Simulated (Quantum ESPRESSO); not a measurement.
# CdF₂: density of states by element and shell

CdF₂ (space group Fm3̄m, No. 225), a = 5.388 Å. An LDA calculation by Quantum ESPRESSO (a plane-wave cutoff of 544 eV and 8 × 8 × 8 k-points). The curves are smoothed (Gaussian, σ = 0.25 eV). Zero is the top of the valence band.

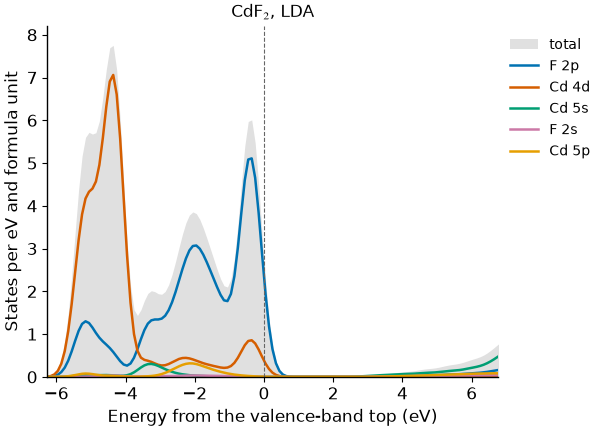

The uppermost 1 eV of the filled states is mainly F 2p (85 %) with Cd 4d (14 %). Above the gap of 2.8 eV, the first 1.5 eV of empty states are mainly Cd 5s (60 %) with F 2s (15 %) and Cd 5p (13 %). The tallest filled peak in the plot stands near −4.4 eV and is almost purely Cd 4d (91 %).

With LDA, a closed shell like Cd 4d comes out too close to the valence-band top. LDA as a rule gives too small a gap.

Measured cost of this study's runs, whether or not they are used above (LDA, CdF2, 3 atoms, k-mesh 8×8×8, cutoff 544.2 eV), all on 4 MPI ranks of Intel Xeon Platinum 8488C (Sapphire Rapids), shared host:

| program | run | wall time |
| --- | --- | --- |
| Quantum ESPRESSO's pw.x | SCF | 3.4 s |
| Quantum ESPRESSO's projwfc.x | projections | 1.5 s |

Each time is that of one step. Some steps read the files of earlier runs, which need not all be listed here.

[This study's Quantum ESPRESSO runs used version 7.5.]
